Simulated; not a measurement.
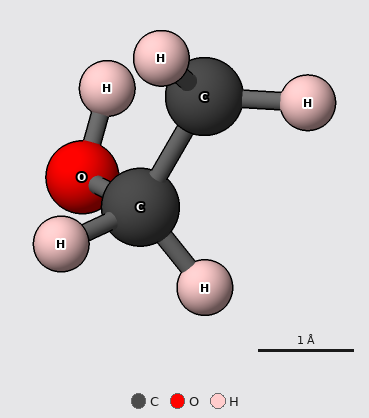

**Figure 1.** The structure as given in the input (ball-and-stick view, seen at an oblique angle). Bond lengths as drawn: C–C 1.47 Å, C–H 1.09 to 1.10 Å, C–O 1.48 Å and H–O 0.97 Å.

# Single-point calculation, with input and output: C$_{2}$H$_{5}$O (charge −1)

- system: C$_{2}$H$_{5}$O, charge −1
- method: RHF-CCSD(T), frozen core/def2-TZVPPD

The geometry comes from this level: PBE0-D4/def2-TZVPD.

## Input file
```yaml
crystal:
  periodic: [false, false, false]
  atoms:
    - {symbol: C, position_ang: [-0.664592, -0.083585, -0.693496]}
    - {symbol: C, position_ang: [0.432642, 0.277796, 0.219369]}
    - {symbol: O, position_ang: [0.557417, -0.670474, 1.351187]}
    - {symbol: H, position_ang: [-0.368382, -0.405463, -1.694774]}
    - {symbol: H, position_ang: [-1.512045, 0.605628, -0.720447]}
    - {symbol: H, position_ang: [0.303528, 1.265148, 0.694129]}
    - {symbol: H, position_ang: [1.425391, 0.272264, -0.261599]}
    - {symbol: H, position_ang: [-0.173959, -1.261312, 1.105629]}
basis:
  gaussian: {orbitals: "def2-TZVPPD.json"}
total_charge: -1
correlation: {method: ccsd_t}
```

Run on 2 threads of Arm Neoverse V1, 23 GiB of memory available, shared host.

Launched with:
```bash
dft run in.yaml --threads 2 --pin off --events-out ev --progress --plain --max-ram 4352MiB
```

## The program's output
```
Functional definition: HF
  name "HF"
  cite "Fock, Z. Phys. 61, 126 (1930) doi:10.1007/BF01340294"
  parent pbe
  exchange = exact_x
  correlation = 0
1150 factors; integrals over basis functions are off by at most 9.2e-4 eV
mean field evaluation 1: about -4174.4230 eV, gradient 2.5e1 eV
mean field evaluation 2: about -4174.4238 eV, gradient 2.5e1 eV
mean field evaluation 4: about -4176.2374 eV, gradient 3.0e0 eV
mean field evaluation 8: about -4176.2750 eV, gradient 2.9e-3 eV
mean field evaluation 16: about -4176.2738 eV, gradient 2.7e-1 eV
mean field -4176.27504529 eV, -153.4752771334 hartree, gradient 1.9e-6 eV, S^2 0.000000; 0 other end points of the search recorded, 0 dependent functions left out
3 core orbitals not correlated: weight in the atoms' cores, before any rotation towards them, 1.000 or more for the frozen orbitals, at most 0.000 for the correlated occupied ones
reference -4176.27504529 eV, -153.4752771334 hartree; 10, 10 occupied and 186, 186 virtual orbitals, 1150 factors
second order -17.07833085 eV of doubles, -0.00000000 eV of singles
cycle   1  -17.11299573 eV  change   -3.5e-2 eV  update   9.3e-2
cycle   2  -17.51632106 eV  change   -4.0e-1 eV  update   2.8e-2
cycle   3  -17.61755497 eV  change   -1.0e-1 eV  update   1.6e-2
cycle   4  -17.61136322 eV  change    6.2e-3 eV  update   5.3e-3
cycle   5  -17.60795575 eV  change    3.4e-3 eV  update   3.3e-3
cycle   6  -17.60904867 eV  change   -1.1e-3 eV  update   1.4e-3
cycle   7  -17.60879531 eV  change    2.5e-4 eV  update   6.1e-4
cycle   8  -17.60849443 eV  change    3.0e-4 eV  update   2.5e-4
cycle   9  -17.60859672 eV  change   -1.0e-4 eV  update   1.3e-4
cycle  10  -17.60862428 eV  change   -2.8e-5 eV  update   6.0e-5
cycle  11  -17.60858976 eV  change    3.5e-5 eV  update   2.7e-5
cycle  12  -17.60861447 eV  change   -2.5e-5 eV  update   1.4e-5
cycle  13  -17.60861727 eV  change   -2.8e-6 eV  update   5.2e-6
```

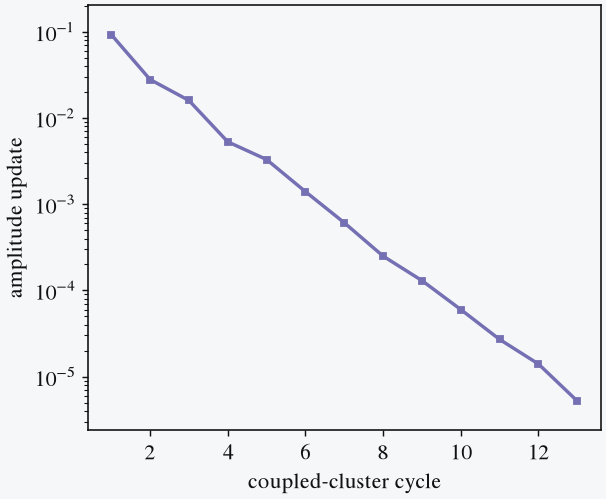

**Figure 2.** Convergence of the coupled-cluster equations: amplitude update against the coupled-cluster cycle. The residual falls at every step.

```
perturbative correction -0.74418817 eV, -0.0273484107 hartree
Total energy: -4194.62785072 eV, -154.1497302932 hartree
```

## Summary

- outcome: converged
- total energy: −4194.6279 eV
- mean-field energy: −4176.2750 eV
- CCSD correlation: −17.6086 eV
- (T) correction: −0.7442 eV
- T1 diagnostic: 0.014
- SCF solution under orbital rotations: stable
- wall time: 56 s (CPU time 1.8 min)
- peak memory: 2.5 GiB
